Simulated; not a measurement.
# How the atoms sit in K₂MgF₄

K₂MgF₄, tetragonal, space group I4/mmm (No. 139); a = 3.959 Å and c = 13.131 Å. The picture shows the structure after relaxing cell and atoms with r²SCAN.

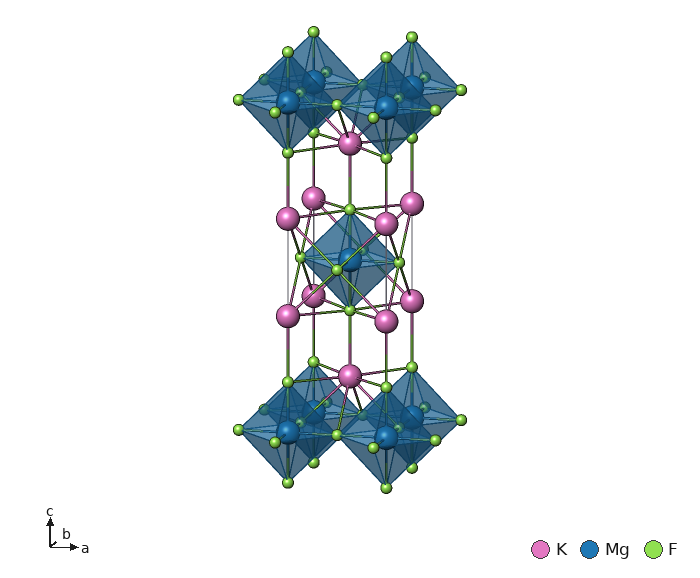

The Mg atoms sit inside the shaded polyhedra. The frame is the conventional cell. Atoms beyond the cell are drawn where they complete the neighbours of those inside.

Each K has nine F neighbours, one at 2.63 Å and eight at 2.77–2.80 Å. Each Mg has six F neighbours, 1.98–2.00 Å away, at the corners of an octahedron. The MgF₆ octahedra share corners with one another. The bonds link all atoms into one three-dimensional net.

The conventional cell holds 2 formula units in 205.8 Å³, which makes a density of 2.88 g/cm³. The structure is taken as given: this run doesn't tell whether it is the form that the compound takes at room conditions.

Cost of the run (cell relaxation, r2SCAN, K2MgF4, 7 atoms, k-mesh 9×9×9, cutoff 500 eV): 96 s of wall time on 1 thread of Arm Neoverse V2, shared host.
